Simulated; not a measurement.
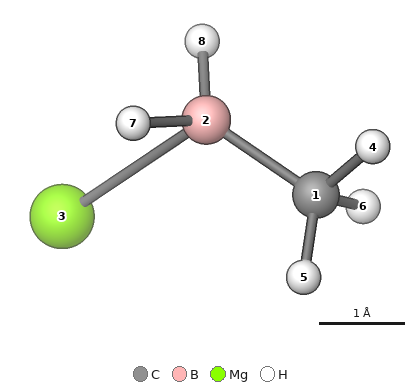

Fig. 1: The input geometry (ball-and-stick view, seen at a tilt; atoms are numbered from 1 in the order of the input). Sticks mark near contacts.

Single-point calculation of CH₅BMg

CH₅BMg, computed with RKS PBE-D4/def2-TZVPP.

The geometry comes from this level: PBE0-D4/def2-TZVP.

## Input
```yaml
crystal:
  periodic: [false, false, false]
  atoms:
    - {symbol: C, position_ang: [-0.378078, 0.946901, -0.694620]}
    - {symbol: B, position_ang: [-0.067903, 0.419389, 0.751056]}
    - {symbol: Mg, position_ang: [1.360323, -1.690008, 0.625356]}
    - {symbol: H, position_ang: [-0.995644, 1.848043, -0.540675]}
    - {symbol: H, position_ang: [0.493228, 1.275983, -1.263949]}
    - {symbol: H, position_ang: [-0.978068, 0.276504, -1.312841]}
    - {symbol: H, position_ang: [0.831494, 0.890690, 1.401951]}
    - {symbol: H, position_ang: [-0.868229, -0.257759, 1.347478]}
basis:
  gaussian: {orbitals: def2-TZVPP}
hamiltonian: {xc: pbe, dispersion: d4}
```

Run as:
```bash
dft run in.yaml --threads 2 --pin off --events-out ev --progress --plain --max-ram 4352MiB
```

## Output
```
Functional definition: PBE
  name "PBE"
  cite "Perdew, Burke & Ernzerhof, Phys. Rev. Lett. 77, 3865 (1996) doi:10.1103/PhysRevLett.77.3865"
  parent pbe
  parameter kappa = 0.804
  parameter beta = 0.06672455060314922
  exchange = pbe_x(kappa = kappa, mu = beta*pi^2/3)
  correlation = pbe_c(beta = beta)
932 factors; their error is unknown
mean field evaluation 1: about -7206.9431 eV, gradient 8.4e1 eV
mean field evaluation 2: about -6931.1084 eV, gradient 2.0e2 eV
mean field evaluation 4: about -7230.8808 eV, gradient 1.9e1 eV
mean field evaluation 8: about -7232.9093 eV, gradient 4.4e-1 eV
mean field evaluation 16: about -7232.8922 eV, gradient 1.5e-4 eV
mean field -7232.89216255 eV, -265.8038843432 hartree, gradient 2.4e-5 eV, S^2 0.000000; 0 other end points of the search recorded, 0 dependent functions left out
reference -7232.89221062 eV, -265.8038861099 hartree; 14, 14 occupied and 150, 150 virtual orbitals, 932 factors
Total energy: -7233.04196677 eV, -265.8093895468 hartree
```

## Results in brief

- outcome: converged
- total energy: −7233.0420 eV
- mean-field energy: −7232.8922 eV
- dispersion energy: −0.1498 eV
- SCF solution under orbital rotations: stable
- hardware: 2 threads of Arm Neoverse V2, 95 GiB of memory available, shared host
- wall time: 1.4 s (CPU time 2.6 s)
- peak memory: 0.16 GiB
